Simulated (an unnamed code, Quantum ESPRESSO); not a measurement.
# HfO2 (Fm-3m): faulty phonon inputs

What do faulty inputs do to a phonon run on HfO2 (Fm-3m)?

Method: DFT LDA, scalar-relativistic, plane waves, JTH PAW pseudopotentials, in Quantum ESPRESSO 7.5.

## Step 1: Set-up

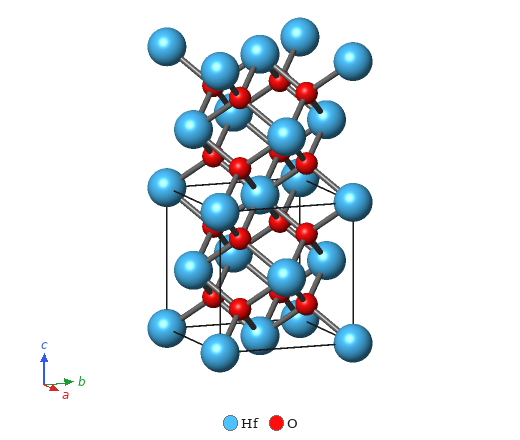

The starting structure, seen slightly off an axis (hafnium blue, oxygen red). 1×1×2 cells are drawn. This picture shows the conventional cell, with its axes. Some periodic images of atoms are drawn too.

## Step 2: Ground state

Perturbation theory inherits every error of the wavefunctions, so the threshold is set near the limit of the arithmetic. With a gap, occupations are fixed, which also allows the response to an electric field.

The input, scf.in:

```
 &control
    calculation='scf',
    prefix='x',
    outdir='./tmp',
    pseudo_dir='./pseudo',
    tprnfor=.true.,
    tstress=.true.,
 /
 &system
    ibrav=2,
    celldm(1)=9.40755102,
    nat=3,
    ntyp=2,
    ecutwfc=50.0,
    ecutrho=250.0,
    occupations='fixed',
    nbnd=14,
 /
 &electrons
    conv_thr=1.0d-12,
    mixing_beta=0.7,
    electron_maxstep=100,
 /
ATOMIC_SPECIES
 Hf    178.4900  Hf.upf
 O      15.9990  O.upf
ATOMIC_POSITIONS crystal
 Hf     0.000000000   0.000000000   0.000000000
 O      0.750000000   0.750000000   0.750000000
 O      0.250000000   0.250000000   0.250000000
K_POINTS automatic
 8 8 8 0 0 0
```

Launch:

```bash
> OMP_NUM_THREADS=1 mpirun -n 4 pw.x -nk 4 -in scf.in > scf.out
```

What it wrote:

```text
[banners, grids, parts of the stress and lines that vanish by symmetry left out]
Program PWSCF v.7.5
     file Hf.upf: wavefunction(s)  5S 5P 6P 5D 0D renormalized
     file O.upf: wavefunction(s)  0S 2P 0P renormalized
[...]
kinetic-energy cutoff     =      50.0000  Ry
     charge density cutoff     =     250.0000  Ry
     scf convergence threshold =      1.0E-12
[...]
Exchange-correlation= SLA PW NOGX NOGC
                           (   1   4   0   0   0   0   0)
[...]
48 Sym. Ops., with inversion, found
[...]
number of k points=    29
[...]
End of self-consistent calculation
[...]
highest occupied, lowest unoccupied level (ev):    13.2690   16.9984
!    total energy              =    -760.20207545 Ry
[...]
convergence has been achieved in  19 iterations
[...]
atom    1 type  1   force =    -0.00000000   -0.00000000   -0.00000000
     atom    2 type  2   force =     0.00000000    0.00000000    0.00000000
     atom    3 type  2   force =     0.00000000    0.00000000    0.00000000
     Total force =     0.000000     Total SCF correction =     0.000000
[...]
total   stress  (Ry/bohr**3)                   (kbar)     P=        0.30
[...]
XML data file, charge density, pseudopotentials, collected wavefunctions

   JOB DONE.
```

It took 5.5 s on 4 MPI ranks of Arm Neoverse V2, shared host.

Read from the output:

```
volume per atom   : 10.28 Å³
pressure          : 0.03 GPa
gap on the k-mesh : 3.729 eV
```

The cell stands at 0.03 GPa, close enough for phonons.

## Step 3: Phonons on a q mesh

Linear response treats each wavevector in the unit cell, with no supercell; the 4×4×4 mesh fixes the range of the force constants to be had.

The input, ph.in:

```
phonons
 &inputph
    prefix='x',
    outdir='./tmp',
    fildyn='x.dyn',
    tr2_ph=1.0d-18,
    epsil=.true.,
    ldisp=.true.,
    nq1=4,
    nq2=4,
    nq3=4,
 /
```

Launch:

```bash
> OMP_NUM_THREADS=1 mpirun -n 4 ph.x -nk 4 -in ph.in > ph.out
```

What it wrote:

```text
[banners, grids, parts of the stress and lines that vanish by symmetry left out]
[banner, memory and clock lines left out]
Program PHONON v.7.5

[...]
Exchange-correlation= PW
                           (   1   4   0   0   0   0   0)
[...]
(   8 q-points):
[...]
kinetic-energy cut-off    =      50.0000  Ry
     charge density cut-off    =     250.0000  Ry
     convergence threshold     =      1.0E-18
[...]
Exchange-correlation= PW
                           (   1   4   0   0   0   0   0)
[...]
q = (   0.0000000   0.0000000   0.0000000 )
     49 Sym.Ops. (with q -> -q+G )
     G cutoff =  560.4456  (  13851 G-vectors)     FFT grid: ( 36, 36, 36)
     G cutoff =  448.3565  (   9841 G-vectors)  smooth grid: ( 30, 30, 30)
     number of k points=    29
[...]
Mode symmetry, O_h (m-3m)  point group:
[...]
Dielectric constant
[...]
End of electric fields calculation
          Dielectric constant in cartesian axis
          (       5.303443564      -0.000000000      -0.000000000 )
          (      -0.000000000       5.303443564       0.000000000 )
          (      -0.000000000       0.000000000       5.303443564 )
          Effective charges (d Force / dE) in cartesian axis without acoustic sum rule applied (asr)
           atom    1  Hf    Mean Z*:        5.52898
      Ex  (        5.52898       -0.00000       -0.00000 )
      Ey  (       -0.00000        5.52898        0.00000 )
      Ez  (       -0.00000        0.00000        5.52898 )
           atom    2  O     Mean Z*:       -2.76527
      Ex  (       -2.76527       -0.00000        0.00000 )
      Ey  (       -0.00000       -2.76527        0.00000 )
      Ez  (       -0.00000        0.00000       -2.76527 )
           atom    3  O     Mean Z*:       -2.76527
      Ex  (       -2.76527       -0.00000       -0.00000 )
      Ey  (       -0.00000       -2.76527        0.00000 )
      Ez  (       -0.00000        0.00000       -2.76527 )
          Effective charges Sum: Mean:       -0.00157
[...]
Effective charges (d Force / dE) in cartesian axis with asr applied:
           atom    1  Hf    Mean Z*:        5.52950
[...]
atom    2  O     Mean Z*:       -2.76475
[...]
atom    3  O     Mean Z*:       -2.76475
[...]
Representation #   1 modes #   1   2   3
[...]
End of self-consistent calculation
     Convergence has been achieved
     Representation #   2 modes #   4   5   6
[...]
End of self-consistent calculation
     Convergence has been achieved
     Representation #   3 modes #   7   8   9
[...]
End of self-consistent calculation
     Convergence has been achieved
[...]
Dielectric constant in cartesian axis
          (       5.303443564      -0.000000000      -0.000000000 )
          (      -0.000000000       5.303443564       0.000000000 )
          (      -0.000000000       0.000000000       5.303443564 )
          Effective charges (d Force / dE) in cartesian axis without acoustic sum rule applied (asr)
           atom    1  Hf    Mean Z*:        5.52898
      Ex  (        5.52898       -0.00000       -0.00000 )
      Ey  (       -0.00000        5.52898        0.00000 )
      Ez  (       -0.00000        0.00000        5.52898 )
           atom    2  O     Mean Z*:       -2.76527
      Ex  (       -2.76527       -0.00000        0.00000 )
      Ey  (       -0.00000       -2.76527        0.00000 )
      Ez  (       -0.00000        0.00000       -2.76527 )
           atom    3  O     Mean Z*:       -2.76527
      Ex  (       -2.76527       -0.00000       -0.00000 )
      Ey  (       -0.00000       -2.76527        0.00000 )
      Ez  (       -0.00000        0.00000       -2.76527 )
          Effective charges Sum: Mean:       -0.00157
[...]
Effective charges (d Force / dE) in cartesian axis with asr applied:
           atom    1  Hf    Mean Z*:        5.52950
[...]
atom    2  O     Mean Z*:       -2.76475
[...]
atom    3  O     Mean Z*:       -2.76475
[...]
Effective charges (d P / du) in cartesian axis
[...]
q = (    0.000000000   0.000000000   0.000000000 )
[...]
freq (    1) =      -0.011711 [THz] =      -0.390653 [cm-1]
     freq (    2) =      -0.011711 [THz] =      -0.390653 [cm-1]
     freq (    3) =      -0.011711 [THz] =      -0.390653 [cm-1]
     freq (    4) =       8.021332 [THz] =     267.562835 [cm-1]
     freq (    5) =       8.021332 [THz] =     267.562835 [cm-1]
     freq (    6) =       8.021332 [THz] =     267.562835 [cm-1]
     freq (    7) =      18.239842 [THz] =     608.415639 [cm-1]
     freq (    8) =      18.239842 [THz] =     608.415639 [cm-1]
     freq (    9) =      18.239842 [THz] =     608.415639 [cm-1]
[...]
Mode symmetry, O_h (m-3m)  point group:
     freq (   1-   3) =         -0.4  [cm-1]   --> T_1u G_15  G_4- I
     freq (   4-   6) =        267.6  [cm-1]   --> T_1u G_15  G_4- I
     freq (   7-   9) =        608.4  [cm-1]   --> T_2g G_25' G_5+ R
[...]
Mode symmetry, C_3v (3m)   point group:
[...]
Representation #   1 mode #   1
[...]
End of self-consistent calculation
     Convergence has been achieved
     Representation #   2 mode #   2
[...]
Convergence has been achieved
     Representation #   3 mode #   3
[...]
Convergence has been achieved
     Representation #   4 modes #   4   5
[...]
Convergence has been achieved
     Representation #   5 modes #   6   7
[...]
Convergence has been achieved
     Representation #   6 modes #   8   9
[...]
Convergence has been achieved
[...]
q = (   -0.250000000   0.250000000  -0.250000000 )
[...]
freq (    1) =       2.512322 [THz] =      83.802040 [cm-1]
     freq (    2) =       2.512322 [THz] =      83.802040 [cm-1]
     freq (    3) =       4.633856 [THz] =     154.568802 [cm-1]
     freq (    4) =      10.423049 [THz] =     347.675497 [cm-1]
     freq (    5) =      10.423049 [THz] =     347.675497 [cm-1]
[...]
Mode symmetry, C_3v (3m)   point group:
     freq (   1-   2) =         83.8  [cm-1]   --> E    L_3
     freq (   3-   3) =        154.6  [cm-1]   --> A_1  L_1
     freq (   4-   5) =        347.7  [cm-1]   --> E    L_3
     freq (   6-   6) =        564.3  [cm-1]   --> A_1  L_1
     freq (   7-   8) =        583.3  [cm-1]   --> E    L_3
     freq (   9-   9) =        629.6  [cm-1]   --> A_1  L_1
[...]
Mode symmetry, D_3d (-3m)  point group:
[...]
Representation #   1 mode #   1
[...]
Convergence has been achieved
     Representation #   2 modes #   2   3
[...]
Convergence has been achieved
[...]
Convergence has been achieved
[...]
Convergence has been achieved
[...]
Convergence has been achieved
[...]
q = (    0.500000000  -0.500000000   0.500000000 )
[...]
Mode symmetry, D_3d (-3m)  point group:
     freq (   1-   2) =         98.6  [cm-1]   --> E_u  L_3'
     freq (   3-   3) =        206.7  [cm-1]   --> A_2u L_2'
     freq (   4-   5) =        429.5  [cm-1]   --> E_u  L_3'
     freq (   6-   6) =        524.9  [cm-1]   --> A_2u L_2'
     freq (   7-   8) =        542.4  [cm-1]   --> E_g  L_3
     freq (   9-   9) =        612.3  [cm-1]   --> A_1g L_1
[...]
Mode symmetry, C_4v (4mm)  point group:
[...]
q = (    0.000000000   0.500000000   0.000000000 )
[...]
Mode symmetry, C_4v (4mm)  point group:
     freq (   1-   2) =         82.6  [cm-1]   --> E    G_5 D_5
     freq (   3-   3) =        204.7  [cm-1]   --> A_1  G_1 D_1
     freq (   4-   5) =        281.0  [cm-1]   --> E    G_5 D_5
     freq (   6-   6) =        459.2  [cm-1]   --> B_2  G_4 D_2'
     freq (   7-   8) =        602.6  [cm-1]   --> E    G_5 D_5
     freq (   9-   9) =        679.4  [cm-1]   --> A_1  G_1 D_1
[...]
Mode symmetry, C_s (m)     point group:
[...]
q = (    0.750000000  -0.250000000   0.750000000 )
[...]
Mode symmetry, C_s (m)     point group:
     freq (   1-   1) =        103.5  [cm-1]   --> A''
     freq (   2-   2) =        137.9  [cm-1]   --> A'
     freq (   3-   3) =        204.8  [cm-1]   --> A'
     freq (   4-   4) =        291.0  [cm-1]   --> A'
     freq (   5-   5) =        367.9  [cm-1]   --> A'
     freq (   6-   6) =        377.2  [cm-1]   --> A''
     freq (   7-   7) =        570.2  [cm-1]   --> A''
     freq (   8-   8) =        594.9  [cm-1]   --> A'
     freq (   9-   9) =        681.4  [cm-1]   --> A'
[...]
Mode symmetry, C_2v (mm2)  point group:
[...]
q = (    0.500000000   0.000000000   0.500000000 )
[...]
Mode symmetry, C_2v (mm2)  point group:
     freq (   1-   1) =        100.1  [cm-1]   --> B_1  D_3  S_3
     freq (   2-   2) =        128.1  [cm-1]   --> B_2  D_4  S_4
     freq (   3-   3) =        200.5  [cm-1]   --> A_1  D_1  S_1
     freq (   4-   4) =        251.0  [cm-1]   --> B_2  D_4  S_4
     freq (   5-   5) =        449.6  [cm-1]   --> B_2  D_4  S_4
     freq (   6-   6) =        481.5  [cm-1]   --> B_1  D_3  S_3
     freq (   7-   7) =        504.9  [cm-1]   --> A_2  D_2  S_2
     freq (   8-   8) =        610.4  [cm-1]   --> A_1  D_1  S_1
     freq (   9-   9) =        655.7  [cm-1]   --> A_1  D_1  S_1
[...]
Mode symmetry, D_4h(4/mmm) point group:
[...]
Convergence has been achieved
[...]
q = (    0.000000000  -1.000000000   0.000000000 )
[...]
freq (    8) =      17.632304 [THz] =     588.150363 [cm-1]
     freq (    9) =      21.529768 [THz] =     718.155743 [cm-1]
[...]
Mode symmetry, D_4h(4/mmm) point group:
     freq (   1-   1) =       -202.0  [cm-1]   --> B_1u X_2' M_2'
     freq (   2-   3) =        109.4  [cm-1]   --> E_u  X_5' M_5'
     freq (   4-   4) =        264.0  [cm-1]   --> A_2u X_4' M_4'
     freq (   5-   6) =        334.2  [cm-1]   --> E_g  X_5  M_5
     freq (   7-   8) =        588.2  [cm-1]   --> E_u  X_5' M_5'
     freq (   9-   9) =        718.2  [cm-1]   --> A_1g X_1  M_1
[...]
Mode symmetry, D_2d (-42m) point group:
[...]
Convergence has been achieved
[...]
Convergence has been achieved
[...]
Convergence has been achieved
     Representation #   4 mode #   4
[...]
Convergence has been achieved
     Representation #   5 mode #   5
[...]
Convergence has been achieved
     Representation #   6 modes #   6   7
[...]
End of self-consistent calculation
     Convergence has been achieved
     Representation #   7 modes #   8   9
[...]
End of self-consistent calculation
     Convergence has been achieved
[...]
q = (   -0.500000000  -1.000000000   0.000000000 )
[...]
freq (    1) =       3.022054 [THz] =     100.804875 [cm-1]
     freq (    2) =       3.402744 [THz] =     113.503314 [cm-1]
     freq (    3) =       5.876537 [THz] =     196.020168 [cm-1]
     freq (    4) =       5.876537 [THz] =     196.020168 [cm-1]
[...]
freq (    8) =      18.860862 [THz] =     629.130648 [cm-1]
     freq (    9) =      20.716806 [THz] =     691.038254 [cm-1]
[...]
Mode symmetry, D_2d (-42m) point group:
     freq (   1-   1) =        100.8  [cm-1]   --> A_2  X_4  W_2'
     freq (   2-   2) =        113.5  [cm-1]   --> B_2  X_3  W_2
     freq (   3-   4) =        196.0  [cm-1]   --> E    X_5  W_3
     freq (   5-   5) =        267.5  [cm-1]   --> B_1  X_2  W_1'
     freq (   6-   7) =        489.9  [cm-1]   --> E    X_5  W_3
     freq (   8-   8) =        629.1  [cm-1]   --> B_2  X_3  W_2
     freq (   9-   9) =        691.0  [cm-1]   --> A_1  X_1  W_1
```

Elapsed: 38 min, on 4 MPI ranks; 2.5 h of CPU time.

This step gave:

* miss of the charge sum rule: 0.001560 e
* largest acoustic frequency at the zone centre before the sum rule: -0.39 cm⁻¹
* highest optical zone-centre mode (no LO-TO term): 608.4 cm⁻¹
* lowest optical zone-centre mode: 267.6 cm⁻¹
* mean high-frequency dielectric constant: 5.303
* largest Born charge in size (third of the trace): 5.529 e
* lowest mode on the q mesh (acoustic ones at the zone centre apart): -202.0 cm⁻¹

Frequencies (cm⁻¹) at each irreducible wavevector; negative means imaginary. Frequencies by wavevector:

| q (fractions) | star | mode 1 | mode 2 | mode 3 | mode 4 | mode 5 | mode 6 | mode 7 | mode 8 | mode 9 |
| --- | --- | --- | --- | --- | --- | --- | --- | --- | --- | --- |
| 0 0 0 | 1 | -0.39 | -0.39 | -0.39 | 267.6 | 267.6 | 267.6 | 608.4 | 608.4 | 608.4 |
| 0 0 0.25 | 8 | 83.8 | 83.8 | 154.6 | 347.7 | 347.7 | 564.3 | 583.2 | 583.2 | 629.6 |
| 0 0 -0.5 | 4 | 98.62 | 98.62 | 206.7 | 429.5 | 429.5 | 524.9 | 542.4 | 542.4 | 612.3 |
| 0 0.25 0.25 | 6 | 82.56 | 82.56 | 204.7 | 281 | 281 | 459.2 | 602.6 | 602.6 | 679.4 |
| 0 0.25 -0.5 | 24 | 103.5 | 137.9 | 204.8 | 291 | 367.9 | 377.2 | 570.2 | 594.9 | 681.4 |
| 0 0.25 -0.25 | 12 | 100.1 | 128.1 | 200.5 | 251 | 449.6 | 481.5 | 504.9 | 610.4 | 655.7 |
| 0 -0.5 -0.5 | 3 | -202 | 109.5 | 109.5 | 264 | 334.2 | 334.2 | 588.1 | 588.1 | 718.2 |
| 0.25 -0.5 -0.25 | 6 | 100.8 | 113.5 | 196 | 196 | 267.5 | 489.9 | 489.9 | 629.1 | 691 |

Born charge (rows field, columns displacement), before the sum rule (e), principal values of the symmetric part by kind of site:

| atom | atoms with these values | low | middle | high | mean |
| --- | --- | --- | --- | --- | --- |
| Hf1 | 1 | 5.53 | 5.53 | 5.53 | 5.53 |
| O2 | 2 | -2.77 | -2.77 | -2.77 | -2.77 |

In full for O2:

```
-2.77  0.00  0.00
 0.00 -2.77  0.00
 0.00  0.00 -2.77
```

High-frequency dielectric tensor:

```
5.30 0.00 0.00
0.00 5.30 0.00
0.00 0.00 5.30
```

The acoustic modes at Γ come out as far as 0.4 cm⁻¹ from zero, where they should vanish, a small numerical error; the Born charges miss their sum rule by 0.0016 e, which is good.

## Step 4: Ground state: a cutoff far too low

scf.in: that of step 2 with these lines changed.

```diff
@@ -13,4 +13,4 @@
     ntyp=2,
-    ecutwfc=50.0,
-    ecutrho=250.0,
+    ecutwfc=10.0,
+    ecutrho=50.0,
     occupations='fixed',
@@ -19,5 +19,5 @@
  &electrons
-    conv_thr=1.0d-12,
+    conv_thr=1.0d-10,
     mixing_beta=0.7,
-    electron_maxstep=100,
+    electron_maxstep=60,
  /
```

Launch:

```bash
> OMP_NUM_THREADS=1 mpirun -n 4 pw.x -nk 4 -in scf.in > scf.out
```

What it wrote:

```text
[banners, grids, parts of the stress and lines that vanish by symmetry left out]
[banner, memory and clock lines left out]
Program PWSCF v.7.5

[...]
kinetic-energy cutoff     =      10.0000  Ry
     charge density cutoff     =      50.0000  Ry
     scf convergence threshold =      1.0E-10
[...]
Exchange-correlation= SLA PW NOGX NOGC
                           (   1   4   0   0   0   0   0)
[...]
48 Sym. Ops., with inversion, found
[...]
number of k points=    29
[...]
End of self-consistent calculation
[...]
highest occupied, lowest unoccupied level (ev):    15.5861   18.1951
!    total energy              =    -754.71059641 Ry
[...]
convergence has been achieved in   9 iterations
[...]
atom    1 type  1   force =    -0.00000000   -0.00000000    0.00000000
     atom    2 type  2   force =    -0.00000000   -0.00000000    0.00000000
     atom    3 type  2   force =     0.00000000    0.00000000   -0.00000000
     Total force =     0.000000     Total SCF correction =     0.000000
[...]
total   stress  (Ry/bohr**3)                   (kbar)     P=    -4591.97
[...]
XML data file, charge density, pseudopotentials, collected wavefunctions
```

It took 1.2 s on 4 MPI ranks.

The run ended normally, but on settings that are not sound.

The fault: a cutoff far too low; the pressure is -459.2 GPa against 0.03 GPa in the sound run.

The basis can't describe the potentials; the cutoff belongs at or above the value recommended for the files.

(Continued in part 2 of 2.)

[Host names and launcher messages were left out of these logs when they were recorded.]

[Logs are printed without paths, hosts, clocks, repeated set-up lines and the standing remarks that a program may print on its own settings, such as how far it seeks lower states.]

[Hosts, paths, dates, database ids (printed as entryN), source tags and the programs' standing remarks are cut or masked in the printed files.]
